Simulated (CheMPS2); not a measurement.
**GeS (SMILES [S+]#[Ge-]) at DMRG/STO-6G**

Aim: the vertical electron affinity of GeS at DMRG/STO-6G, from 2 runs. 

Program for the calculation: CheMPS2 1.8.12.

## Step 1: Starting point

GeS has 2 atoms, charge 0, and is taken as a singlet. As SMILES, `[S+]#[Ge-]`. The bond length is the measured one.

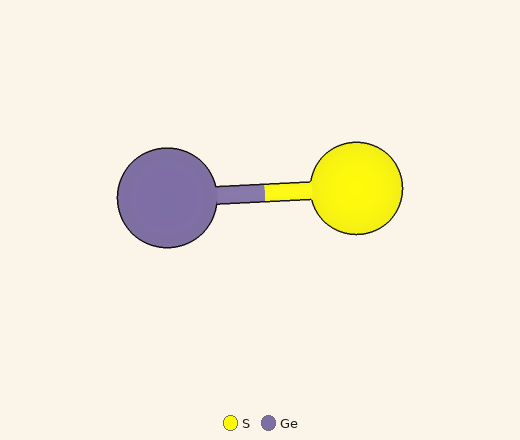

Viewed from a chosen angle; sulfur yellow, germanium purple.

## Step 2: The energy at DMRG/STO-6G

The input, prepare.py:

```python
from pyscf import ao2mo, cc, dft, gto, mcscf, mp, scf
from pyscf.tools import fcidump

mol = gto.M(atom="""
S      0.000000     0.000000     0.000000
Ge     0.000000     0.000000     2.012086
""", basis="sto-6g", verbose=4)
print("basis functions               : %d" % (mol.nao))
mf = scf.RHF(mol)
mf.conv_tol = 1e-10
mf.max_cycle = 200
mf.kernel()
if not mf.converged:
    mf = mf.newton().run(mf.mo_coeff, mf.mo_occ)
print(f"reference energy              : {mf.e_tot:.10f}")
# single-reference ladder for comparison
ref = mf
pt = mp.MP2(ref, frozen=14).run()
mycc = cc.CCSD(ref, frozen=14)
mycc.max_cycle = 150
mycc.kernel()
print("MP2 total energy              : %.10f" % (pt.e_tot))
if mycc.converged:
    print(f"CCSD total energy             : {mycc.e_tot:.10f}")
    print(f"CCSD(T) total energy          : {mycc.e_tot + mycc.ccsd_t():.10f}")
    print(f"T1 diagnostic                 : {mycc.get_t1_diagnostic():.4f}")
# a few density functionals on the same geometry and basis
ks = dft.RKS(mol, xc="tpss").set(conv_tol=1e-9, verbose=3).run()
if ks.converged:
    print("E(TPSS)                       : %.8f" % (ks.e_tot))
ks = dft.RKS(mol, xc="b3lyp").set(conv_tol=1e-9, verbose=3).run()
if ks.converged:
    print("E(B3LYP)                      : %.8f" % (ks.e_tot))
ks = dft.RKS(mol, xc="revpbe").set(conv_tol=1e-9, verbose=3).run()
if ks.converged:
    print("E(revPBE)                     : %.8f" % (ks.e_tot))
# rotate to MP2 natural orbitals
occ_no, mo = mcscf.addons.make_natural_orbitals(mp.MP2(mf, frozen=14).run())
mf.mo_coeff = mo
# FCIDUMP for the DMRG program
cas = mcscf.CASCI(mf, 13, 20)
h1, ecore = cas.get_h1eff()
fcidump.from_integrals("FCIDUMP", h1, cas.get_h2eff(), 13, 20, nuc=ecore, ms=0)
# exact diagonalisation in the same space
ci = mcscf.CASCI(mf, 13, (10, 10))
ci.fix_spin_(ss=0)
ci.fcisolver.conv_tol = 1e-10
ci.fcisolver.max_cycle = 200
ci.kernel()
print("E(FCI)                        : %.10f" % (ci.e_tot))
```

The input, chemps2.input:

```
FCIDUMP = FCIDUMP
GROUP = 0
MULTIPLICITY = 1
NELECTRONS = 20
IRREP = 0
EXCITATION = 0
SWEEP_STATES = 50, 75, 100, 100
SWEEP_ENERGY_CONV = 1e-05, 1e-05, 1e-05, 1e-07
SWEEP_MAX_SWEEPS = 3, 3, 2, 6
SWEEP_NOISE_PREFAC = 0.05, 0.05, 0.005, 0.0
SWEEP_DVDSON_RTOL = 3e-05, 3e-05, 3e-05, 3e-06
NOCC = 0
NACT = 13
NVIR = 0
MOLCAS_FIEDLER = TRUE
PRINT_CORR = TRUE
TMP_FOLDER = .
```

Started as:

```sh
$ python prepare.py && chemps2 --file=chemps2.input
```

The log of the run:

```text
$ python prepare.py

[INPUT] verbose = 4
[INPUT] num. atoms = 2
[INPUT] num. electrons = 48
[INPUT] charge = 0
[INPUT] spin (= nelec alpha-beta = 2S) = 0
[INPUT] symmetry False subgroup None
[INPUT] Mole.unit = angstrom
[INPUT] Symbol           X                Y                Z      unit          X                Y                Z       unit  Magmom
[INPUT]  1 S      0.000000000000   0.000000000000   0.000000000000 AA    0.000000000000   0.000000000000   0.000000000000 Bohr   0.0
[INPUT]  2 Ge     0.000000000000   0.000000000000   2.012086000000 AA    0.000000000000   0.000000000000   3.802291479072 Bohr   0.0

nuclear repulsion = 134.655641951209
number of shells = 13
number of NR pGTOs = 162
number of NR cGTOs = 27
basis = sto-6g
ecp = {}
CPU time:         0.43
basis functions               : 27

******** <class 'pyscf.scf.hf.RHF'> ********
method = RHF
initial guess = minao
damping factor = 0
level_shift factor = 0
DIIS = <class 'pyscf.scf.diis.CDIIS'>
diis_start_cycle = 1
diis_space = 8
diis_damp = 0
SCF conv_tol = 1e-10
SCF conv_tol_grad = None
SCF max_cycles = 200
direct_scf = True
direct_scf_tol = 1e-13
chkfile to save SCF result = tmp39nxo089
max_memory 1800 MB (current use 107 MB)
Set gradient conv threshold to 1e-05
Initial guess from minao.
init E= -2458.01587893156
  HOMO = -0.461634699061975  LUMO = -0.20409402638864  gap/eV = 7.00804
cycle= 1 E= -2460.40382183691  delta_E= -2.39  |g|= 0.231  |ddm|= 2.14
  HOMO = -0.234563067523966  LUMO = 0.201849117425218  gap/eV = 11.87538
cycle= 2 E= -2460.41392113854  delta_E= -0.0101  |g|= 0.0326  |ddm|= 0.246
  HOMO = -0.233407275447972  LUMO = 0.197200390352398  gap/eV = 11.71743
cycle= 3 E= -2460.41446002658  delta_E= -0.000539  |g|= 0.0189  |ddm|= 0.0935
  HOMO = -0.238477422593926  LUMO = 0.198109283451352  gap/eV = 11.88013
cycle= 4 E= -2460.41461923417  delta_E= -0.000159  |g|= 0.00852  |ddm|= 0.042
  HOMO = -0.237935537305532  LUMO = 0.197347998951497  gap/eV = 11.84467
cycle= 5 E= -2460.41466158095  delta_E= -4.23e-05  |g|= 0.00103  |ddm|= 0.0222
  HOMO = -0.237892110962557  LUMO = 0.197335541199863  gap/eV = 11.84315
cycle= 6 E= -2460.4146626312  delta_E= -1.05e-06  |g|= 0.000279  |ddm|= 0.00361
  HOMO = -0.237882307095756  LUMO = 0.197333669635414  gap/eV = 11.84283
cycle= 7 E= -2460.41466271815  delta_E= -8.69e-08  |g|= 3.38e-05  |ddm|= 0.00126
  HOMO = -0.237886016594744  LUMO = 0.1973320094842  gap/eV = 11.84289
cycle= 8 E= -2460.41466271926  delta_E= -1.11e-09  |g|= 1.02e-06  |ddm|= 0.000159
  HOMO = -0.237885989703432  LUMO = 0.197332004342697  gap/eV = 11.84288
cycle= 9 E= -2460.41466271926  delta_E= 4.55e-13  |g|= 5.06e-07  |ddm|= 2.53e-06
  HOMO = -0.23788606555406  LUMO = 0.197332026255856  gap/eV = 11.84289
Extra cycle  E= -2460.41466271926  delta_E=    0  |g|= 2.64e-07  |ddm|= 1.34e-06
converged SCF energy = -2460.41466271926
reference energy              : -2460.4146627193

******** <class 'pyscf.mp.mp2.RMP2'> ********
nocc = 10, nmo = 13
frozen orbitals 14
max_memory 1800 MB (current use 122 MB)
E(RMP2) = -2460.51297263498  E_corr = -0.0983099157245979
E(SCS-RMP2) = -2460.51060826176  E_corr = -0.095945542503307
E_corr(same-spin) = -0.0254150265763968
E_corr(oppo-spin) = -0.0728948891482012

******** <class 'pyscf.cc.ccsd.CCSD'> ********
CC2 = 0
CCSD nocc = 10, nmo = 13
frozen orbitals 14
max_cycle = 150
direct = 0
conv_tol = 1e-07
conv_tol_normt = 1e-05
diis_space = 6
diis_start_cycle = 0
diis_start_energy_diff = 1e+09
max_memory 1800 MB (current use 122 MB)
Init t2, MP2 energy = -2460.51297264583  E_corr(MP2) -0.0983099265795709
Init E_corr(CCSD) = -0.0983099265796254
cycle = 1  E_corr(CCSD) = -0.0844676621517062  dE = 0.0138422644  norm(t1,t2) = 0.124538
cycle = 2  E_corr(CCSD) = -0.0992956725789594  dE = -0.0148280104  norm(t1,t2) = 0.0510698
cycle = 3  E_corr(CCSD) = -0.0960766020498647  dE = 0.00321907053  norm(t1,t2) = 0.0304627
cycle = 4  E_corr(CCSD) = -0.0977104908017722  dE = -0.00163388875  norm(t1,t2) = 0.00948893
cycle = 5  E_corr(CCSD) = -0.0978066741982896  dE = -9.61833965e-05  norm(t1,t2) = 0.00138486
cycle = 6  E_corr(CCSD) = -0.0977799420855859  dE = 2.67321127e-05  norm(t1,t2) = 0.000329521
cycle = 7  E_corr(CCSD) = -0.0977731749353216  dE = 6.76715026e-06  norm(t1,t2) = 0.000106982
cycle = 8  E_corr(CCSD) = -0.097777356231504  dE = -4.18129618e-06  norm(t1,t2) = 5.98653e-05
cycle = 9  E_corr(CCSD) = -0.0977786391193278  dE = -1.28288782e-06  norm(t1,t2) = 1.46746e-05
cycle = 10  E_corr(CCSD) = -0.0977787810314755  dE = -1.41912148e-07  norm(t1,t2) = 4.88324e-06
cycle = 11  E_corr(CCSD) = -0.0977785955587843  dE = 1.85472691e-07  norm(t1,t2) = 1.67736e-06
cycle = 12  E_corr(CCSD) = -0.0977785548732733  dE = 4.06855109e-08  norm(t1,t2) = 4.74217e-07
CCSD converged
E(CCSD) = -2460.512441274129  E_corr = -0.09777855487327335
MP2 total energy              : -2460.5129726350
CCSD total energy             : -2460.5124412741
CCSD(T) correction = -0.0100841016993392
CCSD(T) total energy          : -2460.5225253758
T1 diagnostic                 : 0.0286
radial grids:
    Treutler-Ahlrichs [JCP 102, 346 (1995); DOI:10.1063/1.469408] (M4) radial grids

becke partition: Becke, JCP 88, 2547 (1988); DOI:10.1063/1.454033
pruning grids: <function nwchem_prune at 0xe62bc56228e0>
grids dens level: 3
symmetrized grids: False
atomic radii adjust function: <function treutler_atomic_radii_adjust at 0xe62bc5622840>
tot grids = 39520
converged SCF energy = -2462.43040462408
E(TPSS)                       : -2462.43040462
radial grids:
    Treutler-Ahlrichs [JCP 102, 346 (1995); DOI:10.1063/1.469408] (M4) radial grids

[... 6 lines left out ...]
converged SCF energy = -2462.37912277985
[... 10 lines left out ...]
converged SCF energy = -2462.15359307055
[... 15 lines left out ...]
sorting_mo_energy = False
[... 15 lines left out ...]
CASCI converged
[... 64 lines left out ...]
***     Minimum energy           = -2460.5227635719
***     Maximum discarded weight = 0
[... 26 lines left out ...]
***     Minimum energy           = -2460.52316131627
***     Maximum discarded weight = 5.48032661222345e-08
[... 6 lines left out ...]
***     Minimum energy           = -2460.52319278236
***     Maximum discarded weight = 9.19529366313141e-07
[... 5 lines left out ...]
***     Minimum energy           = -2460.52319678031
***     Maximum discarded weight = 8.068481949355e-07
[... 6 lines left out ...]
***     Minimum energy           = -2460.5231983383
***     Maximum discarded weight = 9.33014296660505e-07
[... 5 lines left out ...]
***     Minimum energy           = -2460.52319923206
***     Maximum discarded weight = 9.79432157385877e-07
[... 7 lines left out ...]
***     Maximum discarded weight during the last sweep     = 9.79432157385877e-07
[... 5 lines left out ...]
***     Minimum energy           = -2460.52320188876
***     Maximum discarded weight = 8.94637654892412e-08
[... 5 lines left out ...]
***     Minimum energy           = -2460.52320351394
***     Maximum discarded weight = 2.32318609640216e-07
[... 7 lines left out ...]
***     Maximum discarded weight during the last sweep     = 2.32318609640216e-07
[... 5 lines left out ...]
***     Minimum energy           = -2460.52320460367
***     Maximum discarded weight = 9.42039513022915e-09
[... 5 lines left out ...]
***     Minimum energy           = -2460.52320471658
***     Maximum discarded weight = 3.8218459023215e-08
[... 7 lines left out ...]
***     Maximum discarded weight during the last sweep     = 3.8218459023215e-08
[... 5 lines left out ...]
***     Minimum energy           = -2460.52320472195
***     Maximum discarded weight = 3.92135603674869e-08
[... 5 lines left out ...]
***     Minimum energy           = -2460.52320475756
***     Maximum discarded weight = 4.11737108078736e-08
[... 6 lines left out ...]
***     Minimum energy encountered during the last sweep   = -2460.52320475756
***     Maximum discarded weight during the last sweep     = 4.11737108078736e-08
******************************************************************
********************************************
***  2-RDM and Correlations calculation  ***
********************************************
   N(N-1)                     = 380
   Double trace of DMRG 2-RDM = 380
   Econst + 0.5 * trace(2DM-A * Ham) = -2460.52320467434
   NOON of irrep A = [ 1.99990581226253 , 1.99990579812211 , 1.99984170643457 , 1.99984170620064 , 1.99959437336232 , 1.99792755365082 , 1.97619794090079 , 1.95581019218606 , 1.91002943954762 , 1.91002941904218 , 0.107275633627104 , 0.107275613780874 , 0.0363648108823797 ].
   Single-orbital entropies (Hamiltonian index order is used!) = [ 0.000912436572678614 , 0.000912346320114003 , 0.00189403338620338 , 0.00189403314287207 , 0.00359557666468398 , 0.0137398244704375 , 0.107297485681712 , 0.193264746511446 , 0.331711062859702 , 0.331711106202587 , 0.362833952427056 , 0.362833902386219 , 0.184780501354101 ].
   Idistance(0) = 1.56039747288758
   Idistance(1) = 4.10748891314745
   Idistance(2) = 13.637147835092
***************************************************
***  Timing information 2-RDM and Correlations  ***
***************************************************
***     Elapsed wall time        = 0.285863 seconds
***************************************************
--------------------------------------------------------
Spin correlation function = 4 * ( < S_i^z S_j^z > - < S_i^z > * < S_j^z > )
Hamiltonian index order is used!

   Columns 1 to 8

    0.000065    0.000009   -0.000003   -0.000003   -0.000009   -0.000000   -0.000010   -0.000002
    0.000009    0.000065   -0.000003   -0.000003   -0.000009   -0.000000   -0.000010   -0.000002
   -0.000003   -0.000003    0.000165   -0.000008    0.000005   -0.000000   -0.000001    0.000001
[... 9 lines of this table left out ...]
    0.000003    0.000003   -0.000021   -0.000021   -0.000108    0.000212   -0.000616   -0.024315

   Columns 9 to 13

   -0.000002   -0.000002   -0.000024   -0.000024    0.000003
   -0.000002   -0.000002   -0.000024   -0.000024    0.000003
   -0.000020   -0.000019   -0.000078   -0.000018   -0.000021
[... 9 lines of this table left out ...]
    0.001754    0.001754   -0.003377   -0.003377    0.028110

--------------------------------------------------------
Spin-flip correlation function = < S_i^+ S_j^- > + < S_i^- S_j^+ >
Hamiltonian index order is used!

   Columns 1 to 8

    0.000065    0.000009   -0.000003   -0.000003   -0.000009   -0.000000   -0.000010   -0.000002
    0.000009    0.000065   -0.000003   -0.000003   -0.000009   -0.000000   -0.000010   -0.000002
   -0.000003   -0.000003    0.000165   -0.000008    0.000005   -0.000000   -0.000001    0.000001
[... 9 lines of this table left out ...]
    0.000003    0.000003   -0.000021   -0.000021   -0.000108    0.000212   -0.000616   -0.024315

   Columns 9 to 13

   -0.000002   -0.000002   -0.000024   -0.000024    0.000003
   -0.000002   -0.000002   -0.000024   -0.000024    0.000003
   -0.000020   -0.000019   -0.000078   -0.000018   -0.000021
[... 9 lines of this table left out ...]
    0.001754    0.001754   -0.003377   -0.003377    0.028110

--------------------------------------------------------
Density correlation function = < n_i n_j > - < n_i > * < n_j >
Hamiltonian index order is used!

   Columns 1 to 8

    0.000124    0.000026    0.000009    0.000009    0.000010    0.000000    0.000009    0.000001
    0.000026    0.000124    0.000009    0.000009    0.000010    0.000000    0.000009    0.000001
    0.000009    0.000009    0.000224    0.000023    0.000054    0.000000    0.000001    0.000001
[... 9 lines of this table left out ...]
   -0.000021   -0.000021   -0.000092   -0.000092   -0.000534   -0.001769   -0.004993   -0.041914

   Columns 9 to 13

   -0.000000   -0.000000   -0.000082   -0.000082   -0.000021
   -0.000000   -0.000000   -0.000082   -0.000082   -0.000021
    0.000015    0.000014   -0.000182   -0.000075   -0.000092
[... 9 lines of this table left out ...]
   -0.015527   -0.015527    0.014737    0.014737    0.051016

--------------------------------------------------------
Singlet diradical correlation function = < d_i,up d_j,down > + < d_i,down d_j,up > - < d_i,up > * < d_j,down > - < d_i,down > * < d_j,up >
Hamiltonian index order is used!

   Columns 1 to 8

   -0.000000    0.000009    0.000006    0.000006    0.000009    0.000000    0.000010    0.000001
    0.000009   -0.000000    0.000006    0.000006    0.000009    0.000000    0.000010    0.000001
    0.000006    0.000006   -0.000000    0.000015    0.000024    0.000000    0.000002    0.000001
[... 9 lines of this table left out ...]
    0.000007    0.000007    0.000047    0.000047    0.000158    0.000264    0.001151    0.024394

   Columns 9 to 13

    0.000002    0.000002    0.000034    0.000034    0.000007
    0.000002    0.000002    0.000029    0.000029    0.000007
    0.000019    0.000019    0.000088    0.000033    0.000047
[... 9 lines of this table left out ...]
    0.004632    0.004632    0.007230    0.007230   -0.000395

--------------------------------------------------------
Two-orbital mutual information = 0.5 * ( s1(i) + s1(j) - s2(i,j) ) * ( 1 - delta(i,j) )
Hamiltonian index order is used!

   Columns 1 to 8

    0           0.000119    0.000029    0.000029    0.000035    0.000013    0.000073    0.000022
    0.000119    0           0.000029    0.000029    0.000035    0.000013    0.000073    0.000022
    0.000029    0.000029    0           0.000071    0.000175    0.000011    0.000027    0.000021
[... 9 lines of this table left out ...]
    0.000022    0.000022    0.000118    0.000118    0.001030    0.002626    0.006885    0.094121

   Columns 9 to 13

    0.000022    0.000022    0.000116    0.000116    0.000022
    0.000022    0.000022    0.000105    0.000105    0.000022
    0.000078    0.000065    0.000325    0.000074    0.000118
[... 9 lines of this table left out ...]
    0.012282    0.012282    0.013002    0.013002    0

--------------------------------------------------------
```

Wall time 18 s (1 thread of Arm Neoverse V2, shared host); peak memory 0.18 GiB.

(Continued in part 2 of 2.)
